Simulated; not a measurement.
# Na_i (void) in GaN (P6_3mc): charge-transition levels and formation energies

Charge states of Na_i (void) in GaN (P6_3mc), set against the band edges. Model: a cell of 72 host atoms with 1 Na put in.

Method: place-levels on r2SCAN runs: charge-transition levels and formation energies with image-charge correction and potential alignment at the atomic sites; PAW set soft_1.

**What experiment says.**

For GaN, wurtzite (bulk w-GaN, literature, 300 K), “Vacancy defect in bulk and at (10overline10) surface of GaN: A combined first-principles theoretical and experimental analysis” (2017, arxiv:1710.05670) quotes earlier work: band gap (direct gap at Gamma) 3.4 eV [Rounded room-temperature literature value quoted in passing in the theory part].

## Step 1: Starting point

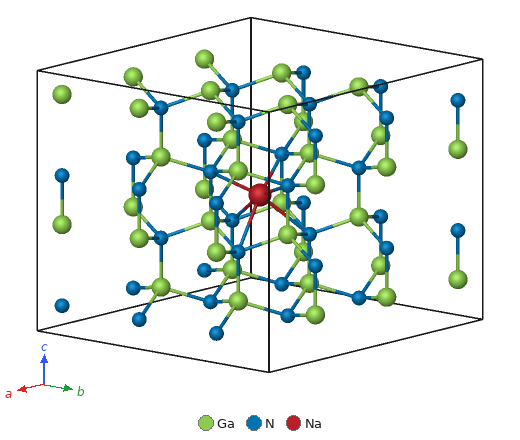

The cell as given, from a free direction (gallium green, nitrogen blue, sodium red). Bonds to atoms that aren't drawn are left out.

The cell holds 73 atoms: 36 Ga, 36 N and 1 Na. Its edges and angles: a = 9.550 Å, b = 9.550 Å, c = 10.368 Å, α = 90.0°, β = 90.0°, γ = 120.0°. It derives from GaN (space group P6_3mc). Nearest the centre at fractional (0.667, 0.667, 0.094): Na73 at 0.00 Å, N68 at 2.08 Å, Ga70 at 2.08 Å, N60 at 2.08 Å, Ga62 at 2.08 Å, N36 at 2.08 Å, Ga38 at 2.08 Å, N71 at 2.45 Å.

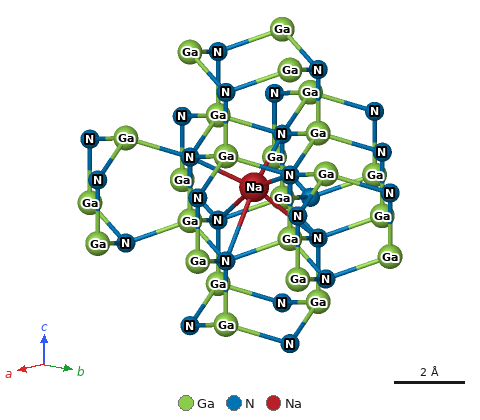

The atoms within 5 Å of the centre.

Coordinates:

```xyz
73
Lattice="9.5498 0.0000 0.0000 -4.7749 8.2704 0.0000 0.0000 0.0000 10.3677" Properties=species:S:1:pos:R:3 pbc="T T T"
Ga    1.5916    0.9189    2.5873
Ga    0.0000    1.8379    5.1792
N     1.5916    0.9189    4.5405
N     0.0000    1.8379    1.9486
Ga    1.5916    0.9189    7.7711
Ga    0.0000    1.8379   10.3630
N     1.5916    0.9189    9.7243
N     0.0000    1.8379    7.1324
Ga    0.0000    3.6757    2.5873
Ga   -1.5916    4.5947    5.1792
N     0.0000    3.6757    4.5405
N    -1.5916    4.5947    1.9486
Ga    0.0000    3.6757    7.7711
Ga   -1.5916    4.5947   10.3630
N     0.0000    3.6757    9.7243
N    -1.5916    4.5947    7.1324
Ga   -1.5916    6.4325    2.5873
Ga   -3.1833    7.3515    5.1792
N    -1.5916    6.4325    4.5405
N    -3.1833    7.3515    1.9486
Ga   -1.5916    6.4325    7.7711
Ga   -3.1833    7.3515   10.3630
N    -1.5916    6.4325    9.7243
N    -3.1833    7.3515    7.1324
Ga    4.7749    0.9189    2.5873
Ga    3.1833    1.8379    5.1792
N     4.7749    0.9189    4.5405
N     3.1833    1.8379    1.9486
Ga    4.7749    0.9189    7.7711
Ga    3.1833    1.8379   10.3630
N     4.7749    0.9189    9.7243
N     3.1833    1.8379    7.1324
Ga    3.1833    3.6757    2.5873
Ga    1.5916    4.5947    5.1792
N     3.1833    3.6757    4.5405
N     1.5916    4.5947    1.9486
Ga    3.1833    3.6757    7.7711
Ga    1.5916    4.5947   10.3630
N     3.1833    3.6757    9.7243
N     1.5916    4.5947    7.1324
Ga    1.5916    6.4325    2.5873
Ga    0.0000    7.3515    5.1792
N     1.5916    6.4325    4.5405
N     0.0000    7.3515    1.9486
Ga    1.5916    6.4325    7.7711
Ga    0.0000    7.3515   10.3630
N     1.5916    6.4325    9.7243
N     0.0000    7.3515    7.1324
Ga    7.9582    0.9189    2.5873
Ga    6.3665    1.8379    5.1792
N     7.9582    0.9189    4.5405
N     6.3665    1.8379    1.9486
Ga    7.9582    0.9189    7.7711
Ga    6.3665    1.8379   10.3630
N     7.9582    0.9189    9.7243
N     6.3665    1.8379    7.1324
Ga    6.3665    3.6757    2.5873
Ga    4.7749    4.5947    5.1792
N     6.3665    3.6757    4.5405
N     4.7749    4.5947    1.9486
Ga    6.3665    3.6757    7.7711
Ga    4.7749    4.5947   10.3630
N     6.3665    3.6757    9.7243
N     4.7749    4.5947    7.1324
Ga    4.7749    6.4325    2.5873
Ga    3.1833    7.3515    5.1792
N     4.7749    6.4325    4.5405
N     3.1833    7.3515    1.9486
Ga    4.7749    6.4325    7.7711
Ga    3.1833    7.3515   10.3630
N     4.7749    6.4325    9.7243
N     3.1833    7.3515    7.1324
Na    3.1833    5.5136    0.9720
```

Screening for the image-charge correction: ε∞ = (5.83, 5.83, 6.02), ε0 = (10.10, 10.10, 11.19), computed on the host (DFPT, PBEsol, on the r2SCAN cell), and a cell off the functional's own equilibrium shifts the ionic part.

The cell's shortest repeat is 9.5 Å.

## Step 2: The runs of each charge state

A transition level is the Fermi level at which two charge states cost the same, so each charge needs its own total energy, at its own relaxed structure.

Each atom starts 0.05 Å or so off its site in a random direction: a symmetric start keeps its symmetry, and would miss off-centre moves and Jahn–Teller distortions. Forces are taken at one point at (¼, ¼, ¼). The cell holds 1 electron fewer than the neutral one, with a uniform background that keeps it neutral on the whole.

The sampling was tested on the host first: at the k-points planned (1x1x1 shifted 0.25 0.25 0.25) its energy lies -0.023 eV an atom from the dense-mesh value, a large miss, so this sampling is coarse for the host.

One state's input; the others differ in charge, spin, start and seed, and in occupations where the table says so.

qp1.relax/input.yaml reads:

```yaml
crystal:
  lattice:
    - [9.54981763, 0.0, 0.0]
    - [-4.77490882, 8.27038467, 0.0]
    - [0.0, 0.0, 10.36766323]
  atoms:
    - { symbol: Ga, position: [0.22222222, 0.11111111, 0.24955312] }
    - { symbol: Ga, position: [0.11111111, 0.22222222, 0.49955312] }
    - { symbol: "N", position: [0.22222222, 0.11111111, 0.43794688] }
    - { symbol: "N", position: [0.11111111, 0.22222222, 0.18794688] }
    - { symbol: Ga, position: [0.22222222, 0.11111111, 0.74955312] }
    - { symbol: Ga, position: [0.11111111, 0.22222222, 0.99955312] }
    - { symbol: "N", position: [0.22222222, 0.11111111, 0.93794688] }
    - { symbol: "N", position: [0.11111111, 0.22222222, 0.68794688] }
    - { symbol: Ga, position: [0.22222222, 0.44444444, 0.24955312] }
    - { symbol: Ga, position: [0.11111111, 0.55555556, 0.49955312] }
    - { symbol: "N", position: [0.22222222, 0.44444444, 0.43794688] }
    - { symbol: "N", position: [0.11111111, 0.55555556, 0.18794688] }
    - { symbol: Ga, position: [0.22222222, 0.44444444, 0.74955312] }
    - { symbol: Ga, position: [0.11111111, 0.55555556, 0.99955312] }
    - { symbol: "N", position: [0.22222222, 0.44444444, 0.93794688] }
    - { symbol: "N", position: [0.11111111, 0.55555556, 0.68794688] }
    - { symbol: Ga, position: [0.22222222, 0.77777778, 0.24955312] }
    - { symbol: Ga, position: [0.11111111, 0.88888889, 0.49955312] }
    - { symbol: "N", position: [0.22222222, 0.77777778, 0.43794688] }
    - { symbol: "N", position: [0.11111111, 0.88888889, 0.18794688] }
    - { symbol: Ga, position: [0.22222222, 0.77777778, 0.74955312] }
    - { symbol: Ga, position: [0.11111111, 0.88888889, 0.99955312] }
    - { symbol: "N", position: [0.22222222, 0.77777778, 0.93794688] }
    - { symbol: "N", position: [0.11111111, 0.88888889, 0.68794688] }
    - { symbol: Ga, position: [0.55555556, 0.11111111, 0.24955312] }
    - { symbol: Ga, position: [0.44444444, 0.22222222, 0.49955312] }
    - { symbol: "N", position: [0.55555556, 0.11111111, 0.43794688] }
    - { symbol: "N", position: [0.44444444, 0.22222222, 0.18794688] }
    - { symbol: Ga, position: [0.55555556, 0.11111111, 0.74955312] }
    - { symbol: Ga, position: [0.44444444, 0.22222222, 0.99955312] }
    - { symbol: "N", position: [0.55555556, 0.11111111, 0.93794688] }
    - { symbol: "N", position: [0.44444444, 0.22222222, 0.68794688] }
    - { symbol: Ga, position: [0.55555556, 0.44444444, 0.24955312] }
    - { symbol: Ga, position: [0.44444444, 0.55555556, 0.49955312] }
    - { symbol: "N", position: [0.55555556, 0.44444444, 0.43794688] }
    - { symbol: "N", position: [0.44444444, 0.55555556, 0.18794688] }
    - { symbol: Ga, position: [0.55555556, 0.44444444, 0.74955312] }
    - { symbol: Ga, position: [0.44444444, 0.55555556, 0.99955312] }
    - { symbol: "N", position: [0.55555556, 0.44444444, 0.93794688] }
    - { symbol: "N", position: [0.44444444, 0.55555556, 0.68794688] }
    - { symbol: Ga, position: [0.55555556, 0.77777778, 0.24955312] }
    - { symbol: Ga, position: [0.44444444, 0.88888889, 0.49955312] }
    - { symbol: "N", position: [0.55555556, 0.77777778, 0.43794688] }
    - { symbol: "N", position: [0.44444444, 0.88888889, 0.18794688] }
    - { symbol: Ga, position: [0.55555556, 0.77777778, 0.74955312] }
    - { symbol: Ga, position: [0.44444444, 0.88888889, 0.99955312] }
    - { symbol: "N", position: [0.55555556, 0.77777778, 0.93794688] }
    - { symbol: "N", position: [0.44444444, 0.88888889, 0.68794688] }
    - { symbol: Ga, position: [0.88888889, 0.11111111, 0.24955312] }
    - { symbol: Ga, position: [0.77777778, 0.22222222, 0.49955312] }
    - { symbol: "N", position: [0.88888889, 0.11111111, 0.43794688] }
    - { symbol: "N", position: [0.77777778, 0.22222222, 0.18794688] }
    - { symbol: Ga, position: [0.88888889, 0.11111111, 0.74955312] }
    - { symbol: Ga, position: [0.77777778, 0.22222222, 0.99955312] }
    - { symbol: "N", position: [0.88888889, 0.11111111, 0.93794688] }
    - { symbol: "N", position: [0.77777778, 0.22222222, 0.68794688] }
    - { symbol: Ga, position: [0.88888889, 0.44444444, 0.24955312] }
    - { symbol: Ga, position: [0.77777778, 0.55555556, 0.49955312] }
    - { symbol: "N", position: [0.88888889, 0.44444444, 0.43794688] }
    - { symbol: "N", position: [0.77777778, 0.55555556, 0.18794688] }
    - { symbol: Ga, position: [0.88888889, 0.44444444, 0.74955312] }
    - { symbol: Ga, position: [0.77777778, 0.55555556, 0.99955312] }
    - { symbol: "N", position: [0.88888889, 0.44444444, 0.93794688] }
    - { symbol: "N", position: [0.77777778, 0.55555556, 0.68794688] }
    - { symbol: Ga, position: [0.88888889, 0.77777778, 0.24955312] }
    - { symbol: Ga, position: [0.77777778, 0.88888889, 0.49955312] }
    - { symbol: "N", position: [0.88888889, 0.77777778, 0.43794688] }
    - { symbol: "N", position: [0.77777778, 0.88888889, 0.18794688] }
    - { symbol: Ga, position: [0.88888889, 0.77777778, 0.74955312] }
    - { symbol: Ga, position: [0.77777778, 0.88888889, 0.99955312] }
    - { symbol: "N", position: [0.88888889, 0.77777778, 0.93794688] }
    - { symbol: "N", position: [0.77777778, 0.88888889, 0.68794688] }
    - { symbol: Na, position: [0.666667, 0.666667, 0.09375] }
  host:
    repeats: [3, 3, 2]
    atoms:
      - { symbol: Ga, position: [0.66666667, 0.33333333, 0.49910624] }
      - { symbol: Ga, position: [0.33333333, 0.66666667, 0.99910624] }
      - { symbol: "N", position: [0.66666667, 0.33333333, 0.87589376] }
      - { symbol: "N", position: [0.33333333, 0.66666667, 0.37589376] }
total_charge: 1
basis:
  ecutwfc: 500
  xc_grid: 2
hamiltonian:
  xc: r2scan
  pseudopotentials: { kind: paw, paw: { folder: soft_1 } }
kpoints:
  mp_grid: { grid: [1, 1, 1], shift: [0.25, 0.25, 0.25] }
scf:
  occupations: { method: fixed }
  max_iter: 80
output:
  forces: true
  charged_corrections:
    epsilon: [5.83, 5.83, 6.02]
    static_epsilon: [10.1, 10.1, 11.19]
    defect_position: [0.666667, 0.666667, 0.09375]
relax:
  f_tol: 0.02
  max_steps: 80
  random_displacement: { amplitude: 0.05, seed: 496 }
checkpoint:
  write: "../qp1.relax.run"
  compress: false
  write_wavefunctions: true
  write_every: 100000
```

On the command line:

```
dft run input.yaml --threads 4 --pin off --max-ram 15073MiB --backend cpu --events-out ev --progress --plain --runs-dir out
```

Defect states can disperse in a cell of this size, so the energy is taken again at a 2×2×2 shifted mesh, on the relaxed structure.

The run of this state that the levels use, under r2SCAN:

qp1.point/input.yaml reads:

```yaml
crystal:
  checkpoint: "../qp1.relax.run"
  host: checkpoint
total_charge: 1
basis:
  ecutwfc: 500
  xc_grid: 2
hamiltonian:
  xc: r2scan
  pseudopotentials: { kind: paw, paw: { folder: soft_1 } }
kpoints:
  mp_grid: { grid: [2, 2, 2], shift: [0.5, 0.5, 0.5] }
scf:
  occupations: { method: fermi_dirac, width: 0.01 }
  max_iter: 80
output:
  forces: true
  eigenvalues: true
  charged_corrections:
    epsilon: [5.83, 5.83, 6.02]
    static_epsilon: [10.1, 10.1, 11.19]
    defect_position: [0.666667, 0.666667, 0.09375]
  eigenstates: { localisation: true }
  populations: true
  band_densities: [{ bands: [v1, v1] }, { bands: [c1, c1] }]
  write_density: true
  write_potential: true
  volumetric_format: npy
checkpoint:
  read: "../qp1.relax.run"
  write: "../qp1.point.run"
  compress: false
  write_wavefunctions: false
  write_every: 100000
```

Relaxations under r2SCAN at one point at (¼, ¼, ¼); times on 4 threads of Arm Neoverse V2, shared host:

| charge | moment (μB) | occupations | outcome | steps | largest displacement against the far atoms (Å) | time |
| --- | --- | --- | --- | --- | --- | --- |
| 0 | 1 | fixed | converged | 6 | 0.20 | 6.8 min |
| +1 | 0 | fixed | converged | 5 | 0.20 | 2.7 min |

Single points under r2SCAN at a 2×2×2 shifted mesh; times on 4 threads of Arm Neoverse V2, shared host:

| charge | moment (μB) | occupations | outcome | time |
| --- | --- | --- | --- | --- |
| 0 | 1 | fermi-dirac | converged | 6.1 min |
| +1 | 0 | fermi-dirac | converged | 2.7 min |

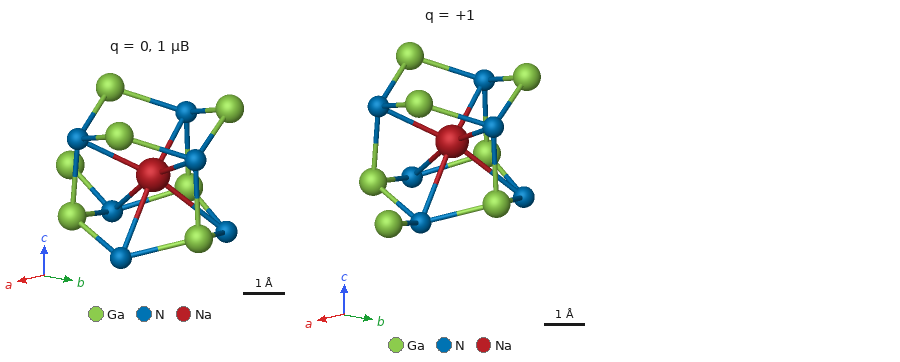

The structures near the centre after relaxation with r2SCAN, by charge.

Distances (Å) from Na73 to the nearest atoms after relaxation with r2SCAN:

| charge | moment (μB) | 1. | 2. | 3. | 4. | 5. | 6. |
| --- | --- | --- | --- | --- | --- | --- | --- |
| 0 | 1 | N 2.12 | N 2.12 | N 2.13 | Ga 2.27 | Ga 2.27 | Ga 2.27 |
| +1 | 0 | N 2.12 | N 2.12 | N 2.12 | Ga 2.26 | Ga 2.27 | Ga 2.27 |

## Step 3: place-levels, r2SCAN

A charged cell interacts with its images and the background, and its potential has another zero than the host's. place-levels removes the first by a point-charge model, screened by the static dielectric constant since the ions have relaxed around the charge, and the second by comparing potentials at atoms far from the defect.

The host is a run of the defect-free crystal in the same cutoffs, grids and k-points, so that basis and sampling errors cancel in part in the differences. The host is run in a cell of 4 atoms on a matching mesh. Its band edges are searched through the zone by a band path, so the gap is smaller than, or equal to, that on the mesh. Chemical potentials are energies per atom of Na (bcc), run with the same functional and cutoff.

levels.point.yaml reads:

```yaml
host:
  run: host.point.run
states: [q0_M1.point.run, qp1.point.run]
geometry_from:
  q0_M1.point.run: q0_M1.relax.run
  qp1.point.run: qp1.relax.run
  host.point.run: host.relax.run
chemical_potentials:
  Na:
    energy: -1488.616329
    dataset: <sha256 of the dataset>
epsilon: [5.83, 5.83, 6.02]
static_epsilon: [10.1, 10.1, 11.19]
vertical:
  - { from: qp1.point.run, to: qp1.point_neutral.run }
```

On the command line:

```
dft place-levels levels.point.yaml -- --threads 4 --pin off --max-ram 15073MiB
```

Numbers of over 12 decimals in the logs are rounded to 6 here.

Log:

```text
[... repeated set-up lines and file paths are left out, and long positions are rounded to six places ...]
(+1/0) 2.372 eV above the valence edge (+3.291 eV without the band-filling correction), in the conduction band
formation energy of charge +1: +1.904 eV with the Fermi level at the valence edge
formation energy of charge 0: +4.276 eV with the Fermi level at the valence edge
vertical +1 to 0: no energy, since no alignment is typed
  the change from vertical[0].from (qp1.point.run) to vertical[0].to (qp1.point_neutral.run): by its potential at epsilon [5.83, 5.83, 6.02] it stands at 0.710 0.622 0.051, with an rms radius of about 6.2 Å (3.5 3.5 3.8 Å across the planes of the cell's [...]
  edges by r2scan, gap 2.352 eV; the host is sampled to repeats of 19.10 Å
  the defect's cells are sampled to repeats of 19.10 Å, like sampling
  charge +1: -151846.2569 eV with its correction of +0.360 eV, at epsilon [10.1, 10.1, 11.19], aligned at sites: +0.1500 eV, mean over 36 atomic sites at or beyond 4.77 Å from the defect at [0.6667, 0.6667, 0.0938], with -0.000000 for the charge's moments and [...]
  charge 0: +0.000 eV for its dipole among its images, +0.002 omitted
  of states[1] (qp1.point.run): it parts from the run at its places by a charge that spreads by about 3.5 Å along one vector (1.4 Å or more is wide), by its potential at epsilon [5.83, 5.83, 6.02], taken for that of held ions (one typed too small widens it), [...]
  of states[0] (q0_M1.point.run): a band-filling correction moves a carrier to the host's band edge, which changes its energy by -0.919 eV; [...]
  of vertical[0].from (qp1.point.run): its displacements don't fall off away from the defect: farther atoms stand 0.014 Å off the host's places. [...]
  of vertical[0].to (qp1.point_neutral.run): its displacements don't fall off away from the defect: farther atoms stand 0.014 Å off the host's places. [...]
```

Run time: 0.2 s. Hardware: 4 threads of Arm Neoverse V2, shared host.

(Part 1 of 2 ends here.)

[Logs are printed without paths, hosts, clocks, repeated set-up lines and the standing remarks that a program may print on its own settings, such as how far it seeks lower states.]

[Hosts, paths, dates, database ids (printed as entryN), source tags and the programs' standing remarks are cut or masked in the printed files.]

[Where a table of states has a column of steps, it counts the stored structures, which are thinned; the runs took as many ionic steps or more.]

[A defect's name tells the site on which it was built; relaxed atoms can leave that site.]

[For some hosts the program warned that the k-mesh of the response run may be too coarse for force constants and the static dielectric constant; such warnings are not shown here.]
